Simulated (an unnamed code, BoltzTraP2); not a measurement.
# Band extrema and thermoelectric coefficients of VCl2O, part 2 of 5

How do electrons and holes move in VCl2O? Find the band edges, their curvature and the transport coefficients against doping.

unnamed code; DFT PBEsol+U, scalar-relativistic, plane waves, PAW.

So far, gap on the ground-state mesh (eV): step 2 (a first look on a coarse mesh) 0.890.

## (3) Relaxation

Gaps and masses hang on the geometry, which is therefore relaxed at this level first.

input.yaml

```yaml
crystal:
  lattice:
    - [-1.758944, 1.82108, 6.544549]
    - [1.758944, -1.82108, 6.544549]
    - [1.758944, 1.82108, -6.544549]
  atoms:
    - { symbol: V, position: [0.5, 0.0, 0.5], spin: 0.96 }
    - { symbol: Cl, position: [0.627182, 0.627182, 0.0] }
    - { symbol: Cl, position: [0.372818, 0.372818, 0.0] }
    - { symbol: O, position: [0.0, 0.0, 0.0], spin: -0.16 }
kpoints:
  mp_grid: { grid: [10, 10, 10] }
hamiltonian:
  xc: pbesol
  hubbard: { sites: [{ species: V, l: d, u_eff: 3.25 }] }
scf:
  occupations: { method: gaussian, width: 0.02 }
output:
  forces: true
  stress: true
  eigenvalues: true
  populations: true
  write_density: true
  write_potential: true
  elf: true
  volumetric_format: npy
magnetization:
  spin_polarized: true
relax:
  adjacent_minimum: "off"
  f_tol: 0.005
  max_steps: 80
  cell: { stress_tol: 0.05 }
```

On the command line:

```bash
$ dft run input.yaml --threads 2 --pin off --max-ram 5120MiB --backend cpu --events-out ev --progress --plain --runs-dir out
```

Numbers of over 12 decimals in the logs are rounded to 6 here.

The program printed:

```text
[...]
Crystal: 4 atoms, lattice volume = 83.853 Å³
Basis set: ecut = 420 eV, 1639 PW (Γ), FFT grids on a1−a2, a2, a2+a3, exchange–correlation on 72×96×48 points (8 copies of the dense FFT grid, shifted against one another)
Bands: 22, of which v1, the nominal top of the filled ones, is band 17 counted from 1 (16 counted from 0)
Symmetry: 8 space group operations
[...]
k-points: 171 of 1000
[...]
Starting moments: Σ|m| = 1.12 μB on 2 of 4 sites
[...]
SCF iter   1: F=—  HF=-5568.741858 eV  |F-HF|=—  |Δ(HF+E_count)|=         —  Δρ=4.87e-2 (↑4.87e-2 ↓1.86e-2)  dr2=6.49e0  dr2_m=3.70e-1  M=1.000 μB ∫|m|=1.823 μB  β_m=1.00  ethr=3.10e-3  ⟨swp⟩=6.4  Hψ=34885  notcnv=0
[...]
SCF iter  28: F=-5568.786227 eV  HF=-5568.786227 eV  |F-HF|=6.60e-10  |Δ(HF+E_count)|=   9.91e-8  Δρ=1.64e-6 (↑1.64e-6 ↓8.16e-7)  dr2=3.29e-9  dr2_m=8.69e-10  M=1.000 μB ∫|m|=1.529 μB  ethr=7.69e-11  ⟨swp⟩=10.1  Hψ=49154  notcnv=0
SCF 1 converged in 28 iterations: F = -5568.786227 eV  dr2 = 3.29e-9
[...]
relax step   1: F+E_penalty+E_count = -5568.78622748 eV  Δ(F+E_penalty+E_count) = +0.000e0 eV  max|allowed force component| = 3.652e-1 eV/Å  Δτ_max = 0.0000 Å  P = -3.893 GPa  Ω = 83.853 Å³  (28 SCF iters, dr2 threshold 1.00e-7 eV, accepted)
Crystal: 4 atoms, lattice volume = 81.762 Å³
Basis set: ecut = 420 eV, 1619 PW (Γ), FFT grids on a1−a2, a2, a2+a3, exchange–correlation on 72×96×48 points (8 copies of the dense FFT grid, shifted against one another)
[...]
Starting moments: Σ|m| = 1.12 μB on 2 of 4 sites; this step starts from the density that it was given
[...]
iter 1 solved again at ethr=6.01e-5 eV; its pass at ethr=3.10e-3 eV (dr2=1.98e-2 eV) is discarded
SCF iter   1: F=—  HF=-5568.837466 eV  |F-HF|=—  |Δ(HF+E_count)|=         —  Δρ=2.07e-3 (↑2.07e-3 ↓1.84e-3)  dr2=2.10e-2  dr2_m=2.24e-4  M=1.000 μB ∫|m|=1.505 μB  β_m=0.30  ethr=6.01e-5  ⟨swp⟩=2.0  Hψ=40748  notcnv=0
[...]
spin=Collinear: Resta preconditioning applied to the charge; magnetization (m = ρ↑ − ρ↓) channel mixes plain (no charge-response kernel on spin).
SCF iter   2: F=—  HF=-5568.834408 eV  |F-HF|=—  |Δ(HF+E_count)|=   3.06e-3  Δρ=1.07e-3 (↑1.07e-3 ↓8.72e-4)  dr2=4.39e-3  dr2_m=2.10e-4  M=1.000 μB ∫|m|=1.498 μB  β_m=0.41  ethr=6.01e-5  ⟨swp⟩=2.0  Hψ=9424  notcnv=0
[...]
SCF iter  10: F=-5568.833822 eV  HF=-5568.833822 eV  |F-HF|=5.28e-10  |Δ(HF+E_count)|=   6.05e-9  Δρ=4.71e-7 (↑4.71e-7 ↓2.28e-7)  dr2=4.41e-10  dr2_m=2.90e-11  M=1.000 μB ∫|m|=1.466 μB  ethr=9.78e-11  ⟨swp⟩=5.8  Hψ=40199  notcnv=0
SCF 2 converged in 10 iterations: F = -5568.833822 eV  dr2 = 4.41e-10
relax step   2: F+E_penalty+E_count = -5568.83382204 eV  Δ(F+E_penalty+E_count) = -4.759e-2 eV  max|allowed force component| = 2.335e-2 eV/Å  Δτ_max = 0.0195 Å  P = -0.996 GPa  Ω = 81.762 Å³  energy of the carried Pulay correction = +2.156e-3 eV  (10 SCF iters, dr2 threshold 4.00e-7 eV, accepted)
Crystal: 4 atoms, lattice volume = 80.551 Å³
Basis set: ecut = 420 eV, 1581 PW (Γ), FFT grids on a1−a2, a2, a2+a3, exchange–correlation on 72×96×48 points (8 copies of the dense FFT grid, shifted against one another)
[...]
SCF iter   8: F=-5568.839057 eV  HF=-5568.839057 eV  |F-HF|=4.52e-9  |Δ(HF+E_count)|=   4.36e-8  Δρ=1.99e-6 (↑1.99e-6 ↓1.52e-6)  dr2=4.01e-9  dr2_m=1.54e-9  M=1.000 μB ∫|m|=1.445 μB  ethr=7.11e-11  ⟨swp⟩=5.5  Hψ=41511  notcnv=0
SCF 3 converged in 8 iterations: F = -5568.839057 eV  dr2 = 4.01e-9
relax step   3: F+E_penalty+E_count = -5568.83905740 eV  Δ(F+E_penalty+E_count) = -5.235e-3 eV  max|allowed force component| = 1.971e-3 eV/Å  Δτ_max = 0.0097 Å  P = +0.090 GPa  Ω = 80.551 Å³  energy of the carried Pulay correction = +3.430e-3 eV  (8 SCF iters, dr2 threshold 4.00e-7 eV, accepted)
[...]
relax step   4: F+E_penalty+E_count = -5568.83908448 eV  Δ(F+E_penalty+E_count) = -2.708e-5 eV  max|allowed force component| = 3.819e-3 eV/Å  Δτ_max = 0.0012 Å  P = +0.002 GPa  Ω = 80.659 Å³  energy of the carried Pulay correction = +3.315e-3 eV  (6 SCF iters, dr2 threshold 8.26e-8 eV, accepted)
[...]
relax step   5: F+E_penalty+E_count = -5568.83651331 eV  Δ(F+E_penalty+E_count) = +2.571e-3 eV  max|allowed force component| = 3.907e-3 eV/Å  Δτ_max = 0.0000 Å  P = -0.061 GPa  Ω = 80.659 Å³  stress off target by 7.25e-2 GPa  SCF on the basis re-selected at this cell (its energy is not comparable with the rows above)  (7 SCF iters)
[...]
relax step   6: F+E_penalty+E_count = -5568.83688955 eV  Δ(F+E_penalty+E_count) = -3.762e-4 eV  max|allowed force component| = 1.804e-3 eV/Å  Δτ_max = 0.0047 Å  P = -0.035 GPa  Ω = 80.423 Å³  energy of the carried Pulay correction = +2.566e-4 eV  (7 SCF iters, dr2 threshold 1.31e-8 eV, accepted)
[...]
relax step   7: F+E_penalty+E_count = -5568.83853280 eV  Δ(F+E_penalty+E_count) = -1.643e-3 eV  max|allowed force component| = 6.846e-4 eV/Å  Δτ_max = 0.0257 Å  P = +0.034 GPa  Ω = 79.168 Å³  energy of the carried Pulay correction = +1.585e-3 eV  (8 SCF iters, dr2 threshold 1.12e-8 eV, accepted)
[...]
relax step   8: F+E_penalty+E_count = -5568.83855803 eV  Δ(F+E_penalty+E_count) = -2.523e-5 eV  max|allowed force component| = 5.922e-4 eV/Å  Δτ_max = 0.0008 Å  P = +0.003 GPa  Ω = 79.150 Å³  energy of the carried Pulay correction = +1.606e-3 eV  (5 SCF iters, dr2 threshold 1.57e-8 eV, accepted)
[...]
SCF iter   7: F=-5568.837156 eV  HF=-5568.837156 eV  |F-HF|=3.64e-12  |Δ(HF+E_count)|=  1.55e-10  Δρ=1.29e-7 (↑5.35e-8 ↓1.29e-7)  dr2=7.18e-12  dr2_m=5.46e-12  M=1.000 μB ∫|m|=1.446 μB  ethr=1.00e-12  ⟨swp⟩=5.9  Hψ=31255  notcnv=0
SCF 9 converged in 7 iterations: F = -5568.837156 eV  dr2 = 7.18e-12
relax step   9: F+E_penalty+E_count = -5568.83715639 eV  Δ(F+E_penalty+E_count) = +1.402e-3 eV  max|allowed force component| = 5.385e-4 eV/Å  Δτ_max = 0.0000 Å  P = -0.013 GPa  Ω = 79.150 Å³  stress off target by 4.56e-2 GPa  SCF on the basis re-selected at this cell (its energy is not comparable with the rows above)  (7 SCF iters)
[...]
SCF converged after 7 iterations
Magnetization: 1.0000 μB (17.0000 up, 16.0000 down)
Absolute magnetization: 1.4458 μB (∫|ρ↑−ρ↓|, with the PAW one-centre terms)
[...]
Per-site moments (μB) at R_I (Å): [(0.830771, 0.737809), (-0.029142, 0.985256), (-0.029142, 0.985256), (-0.123142, 0.737809)]
Free energy (F): -5568.837156 eV
[...]
Internal energy: -5568.837156 eV  (E = F + TS)
E sigma→0 (E₀):  -5568.837156 eV
Fermi energy:    3.688813 eV
[...]
--- Forces (eV/Å), atoms counted from 1 ---
  atom   1  V     -0.00000000    -0.00000000     0.00000000
  atom   2  Cl    -0.00000000    -0.00000000    -0.00053850
  atom   3  Cl     0.00000000     0.00000000     0.00053850
  atom   4  O      0.00000000     0.00000000     0.00000000
  max |Σ_I F_I| component: 1.08e-19 eV/Å
--- Stress (GPa, compression-positive) ---
       -0.003845       0.000000       0.000000
        0.000000       0.009781      -0.000000
        0.000000      -0.000000      -0.045619
  P = ⅓ Tr σ = -0.0132 GPa (-0.132 kbar)
--- Band table (eV; the first three rows and the last of 342) ---
  k-point 0 ↑: bands = [... 13 lower, 2.1149, 2.7506, 2.9773, 3.1252, 4.2806, 4.9581, 6.2459, 6.4893, ... 1 higher]
  k-point 1 ↑: bands = [... 13 lower, 2.1996, 2.5625, 2.9354, 3.0204, 4.6800, 5.0101, 6.4110, 6.7061, ... 1 higher]
  k-point 2 ↑: bands = [... 13 lower, 2.0678, 2.3443, 2.9338, 3.0064, 5.3206, 5.3993, 6.3608, 7.6065, ... 1 higher]
  k-point 170 ↓: bands = [... 13 lower, 2.3886, 2.7662, 2.9320, 5.3755, 5.8915, 6.1137, 7.1562, 7.5127, ... 1 higher]
Occupation matrices written to <dir>
--- Relaxed structure (7 steps of the walk, 7 accepted, 2 SCFs on fresh bases) ---
  F+E_penalty+E_count = -5568.83715639 eV   max|allowed force component| = 5.385e-4 eV/Å   (the final SCF, on the basis selected at the relaxed cell)
  cell:  # Å, volume = 79.1504 Å³
    - [-1.734156, 1.788628, 6.379472]
    - [1.734156, -1.788628, 6.379472]
    - [1.734156, 1.788628, -6.379472]
  atoms:
    - { symbol: V, position: [0.500000, 0, 0.500000] }
    - { symbol: Cl, position: [0.628729, 0.628729, 0] }
    - { symbol: Cl, position: [0.371271, 0.371271, 0] }
    - { symbol: O, position: [0, 0, 0] }
--- Löwdin populations: 4 sites ---
  site symbol       q [e]    m [muB]
     0      V     11.7542     1.2240
     1     Cl      7.2676    -0.0387
     2     Cl      7.2676    -0.0387
     3      O      6.5775    -0.1592
  spilling = 0.004034 (of n_electrons = 33.000000)
```

Wall time 78 s (2 threads of AMD EPYC 9R45, shared host); peak memory 1.1 GiB; 2.5 min of CPU time.

Relaxation path:

```csv
step,energy less that of the first step (eV),largest force component (eV/Å),pressure (GPa),volume (Å³)
1,0.0000,0.3652,-3.89,83.85
2,-0.0476,0.0233,-1.00,81.76
3,-0.0528,0.0020,0.09,80.55
4,-0.0529,0.0038,0.00,80.66
5*,-0.0503,0.0039,-0.06,80.66
6,-0.0507,0.0018,-0.04,80.42
7,-0.0523,0.0007,0.03,79.17
8,-0.0523,0.0006,0.00,79.15
9*,-0.0509,0.0005,-0.01,79.15
```

Relaxation steps marked * repeat the geometry before them on a plane-wave basis chosen anew for their cell, so energy and pressure can jump there.

The run keeps the 8 symmetry operations that it works with, so distortions that break them were not tested.

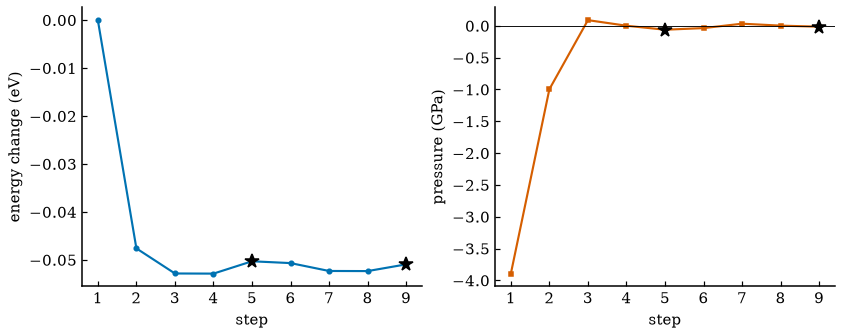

Energy and pressure along the relaxation. Stars mark steps on a basis chosen anew.

```csv
"conventional cell, symmetrised",before,after,change
a (Å),3.518,3.468,-1.4 %
b (Å),3.642,3.577,-1.8 %
c (Å),13.089,12.759,-2.5 %
volume (Å³/atom),20.96,19.79,-5.6 %
```

The atoms that moved most (Å, as changes of fractional coordinates times the final cell):

```csv
atom,dx,dy,dz,length
Cl3,0.000,0.000,-0.020,0.020
Cl2,0.000,0.000,0.020,0.020
```

Final coordinates:

```cif
data_structure
_symmetry_space_group_name_H-M 'P 1'
_symmetry_Int_Tables_number 1
_cell_length_a 6.8487
_cell_length_b 6.8487
_cell_length_c 6.8487
_cell_angle_alpha 150.665
_cell_angle_beta 149.722
_cell_angle_gamma 42.663
_cell_volume 79.15
loop_
_atom_site_label
_atom_site_type_symbol
_atom_site_fract_x
_atom_site_fract_y
_atom_site_fract_z
_atom_site_occupancy
V1 V 0.50000 0.00000 0.50000 1
Cl2 Cl 0.62873 0.62873 0.00000 1
Cl3 Cl 0.37127 0.37127 0.00000 1
O4 O 0.00000 0.00000 0.00000 1
```

Numbers from this step:

- free energy: -5568.8372 eV
- magnetization: 1.0000 μB
- absolute magnetization: 1.446 μB
- site moments: 0.8308, -0.02914, -0.02914, -0.1231 μB
- pressure: -0.01323 GPa
- energy per atom: -1392.2093 eV
- volume per atom: 19.79 Å³
- gap by spin: 0.9032, 2.149 eV
- VBM k: 0.4, -0.4, -0.4
- gap on the ground-state mesh: 0.9032 eV
- direct gap on the ground-state mesh: 1.153 eV

Site moment by atom:

```csv
atom,site moment (μB)
V1,0.831
Cl2,-0.029
Cl3,-0.029
O4,-0.123
```

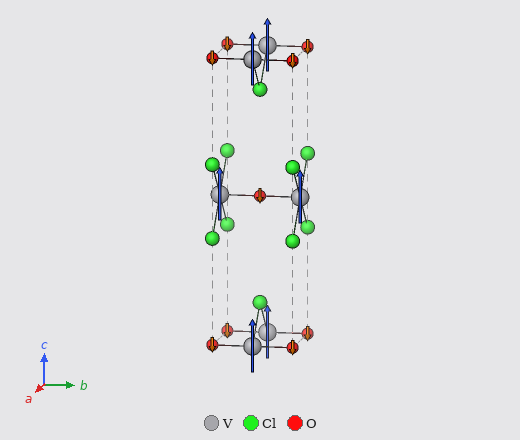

Site moment as arrows, the longest 0.831 μB. Up and down stand for the sign. Arrows give size and sign along the axis of quantisation, drawn up and down the page. Each arrow also spans its atom, so small moments look longer than they are. The two directions have two colours. Some periodic images of atoms are drawn too.

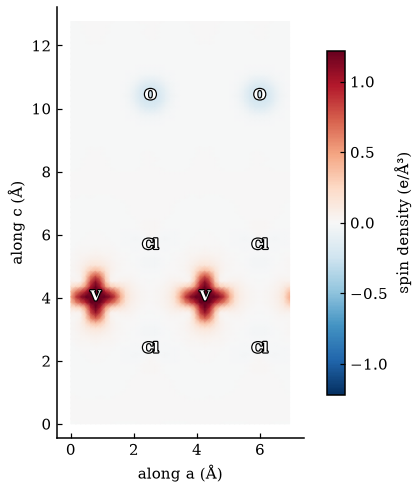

Spin density in the ac plane of the conventional cell at fractional y = 0.000, with atoms of V and Cl and O within 0.2 Å of it. The map starts off the cell's origin, so that atoms lie inside it.

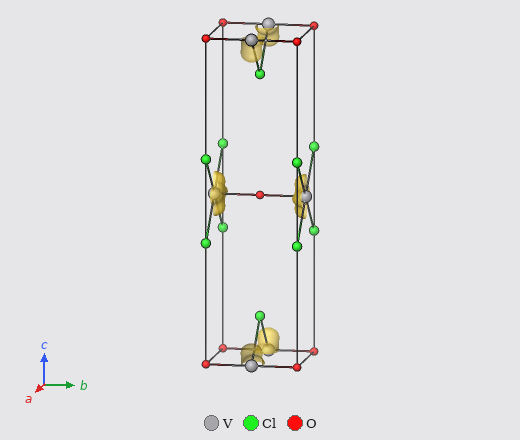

Surface of spin density = 0.3 e/Å³, which holds about 50 % of the integral of its size.

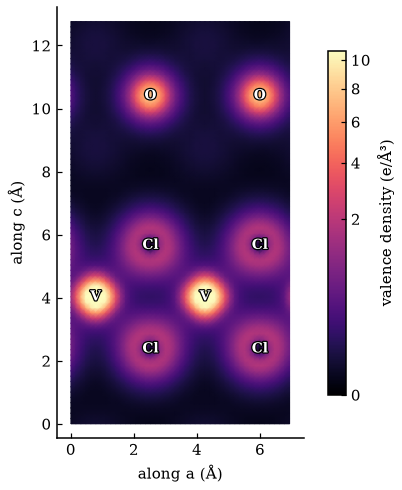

Valence density in the ac plane of the conventional cell at fractional y = 0.000, with atoms of V and Cl and O within 0.2 Å of it. It is the smooth field of the valence electrons, not physical close to the nuclei. The map starts off the cell's origin, so that atoms lie inside it. The colour scale is stretched toward low values.

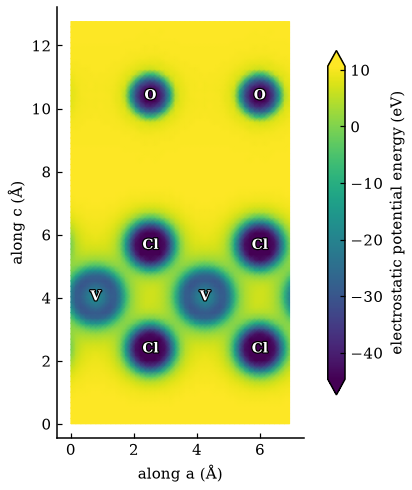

Electrostatic potential energy in the ac plane of the conventional cell at fractional y = 0.000, with atoms of V and Cl and O within 0.2 Å of it. With pseudopotentials it is smooth inside the atoms' cores, unlike the true potential. The map starts off the cell's origin, so that atoms lie inside it.

## (4) Tight relaxation

The runs that follow take small differences, which need a base closer to rest than an ordinary relaxation gives.

input.yaml, the sections that differ from step 3:

```yaml
crystal:
  lattice:
    - [-1.7341558859, 1.788628405, 6.3794716979]
    - [1.7341558859, -1.788628405, 6.3794716979]
    - [1.7341558859, 1.788628405, -6.3794716979]
  atoms:
    - { symbol: V, position: [0.5, 0.0, 0.5], spin: 0.91 }
    - { symbol: Cl, position: [0.6287290737, 0.6287290737, 0.0] }
    - { symbol: Cl, position: [0.3712709263, 0.3712709263, 0.0] }
    - { symbol: O, position: [0.0, 0.0, 0.0], spin: -0.14 }
output:
  forces: true
  stress: true
  eigenvalues: true
  populations: true
relax:
  adjacent_minimum: "off"
  f_tol: 0.001
  max_steps: 60
  cell: { stress_tol: 0.01 }
# kpoints, hamiltonian, scf, magnetization: as in step 3
```

The program printed:

```text
[...]
Crystal: 4 atoms, lattice volume = 79.150 Å³
Basis set: ecut = 420 eV, 1553 PW (Γ), FFT grids on a1+a3, a2+a3, a3, exchange–correlation on 48×48×96 points (8 copies of the dense FFT grid, shifted against one another)
Bands: 22, of which v1, the nominal top of the filled ones, is band 17 counted from 1 (16 counted from 0)
[...]
- { symbol: Cl, position: [0.629933, 0.629933, 0] }
    - { symbol: Cl, position: [0.370067, 0.370067, 0] }
    - { symbol: O, position: [0, 0, 0] }
--- Löwdin populations: 4 sites ---
  site symbol       q [e]    m [muB]
     0      V     11.7545     1.2241
     1     Cl      7.2674    -0.0388
     2     Cl      7.2674    -0.0388
     3      O      6.5776    -0.1592
  spilling = 0.004034 (of n_electrons = 33.000000)
[key lines of the parts left out:]
SCF converged after 7 iterations
Magnetization: 1.0000 μB (17.0000 up, 16.0000 down)
Free energy (F): -5568.837268 eV
Fermi energy:    3.795253 eV
P = ⅓ Tr σ = -0.0009 GPa (-0.009 kbar)
```

The job ended after 63 s (2 threads; peak memory 1.1 GiB; 2.1 min of CPU time).

Step by step:

```csv
step,energy less that of the first step (eV),largest force component (eV/Å),pressure (GPa),volume (Å³)
1,0.0000,0.0006,-0.01,79.15
2,-0.0001,0.0002,-0.01,79.07
3,-0.0006,0.0011,0.00,78.71
4,-0.0006,0.0000,0.00,78.71
5*,-0.0001,0.0000,-0.01,78.71
6,-0.0003,0.0004,0.00,78.50
7*,-0.0001,0.0004,-0.01,78.50
8,-0.0002,0.0001,0.00,78.41
9*,-0.0001,0.0001,0.00,78.41
```

Relaxation steps marked * repeat the geometry before them on a plane-wave basis chosen anew for their cell, so energy and pressure can jump there.

Forces are held to the 8 operations that the run works with; a distortion that breaks them can't arise in this run.

```csv
"conventional cell, symmetrised",before,after,change
a (Å),3.468,3.469,+0.0 %
b (Å),3.577,3.577,+0.0 %
c (Å),12.759,12.636,-1.0 %
volume (Å³/atom),19.79,19.60,-0.9 %
```

The atoms that moved most (Å, as changes of fractional coordinates times the final cell):

```csv
atom,dx,dy,dz,length
Cl2,0.000,0.000,0.015,0.015
Cl3,0.000,0.000,-0.015,0.015
```

The relaxed structure:

```cif
data_structure
_symmetry_space_group_name_H-M 'P 1'
_symmetry_Int_Tables_number 1
_cell_length_a 6.7914
_cell_length_b 6.7914
_cell_length_c 6.7914
_cell_angle_alpha 150.404
_cell_angle_beta 149.459
_cell_angle_gamma 43.047
_cell_volume 78.41
loop_
_atom_site_label
_atom_site_type_symbol
_atom_site_fract_x
_atom_site_fract_y
_atom_site_fract_z
_atom_site_occupancy
V1 V 0.50000 0.00000 0.50000 1
Cl2 Cl 0.62993 0.62993 0.00000 1
Cl3 Cl 0.37007 0.37007 0.00000 1
O4 O 0.00000 0.00000 0.00000 1
```

Numbers from this step:

| Property | Result |
| --- | --- |
| free energy | -5568.8373 eV |
| site moments | 0.8308, -0.02917, -0.02917, -0.1232 μB |
| pressure | -8.68e-4 GPa |
| volume per atom | 19.60 Å³ |
| gap by spin | 0.8931, 2.143 eV |
| gap on the ground-state mesh | 0.8931 eV |
| direct gap on the ground-state mesh | 1.149 eV |

[end of part 2 of 5]

[Launcher and loader lines and one remark on files are left out of these logs.]

[Logs are printed without paths, hosts, clocks, repeated set-up lines and the standing remarks that a program may print on its own settings, such as how far it seeks lower states.]

[Hosts, paths, dates, database ids (printed as entryN), source tags and the programs' standing remarks are cut or masked in the printed files.]
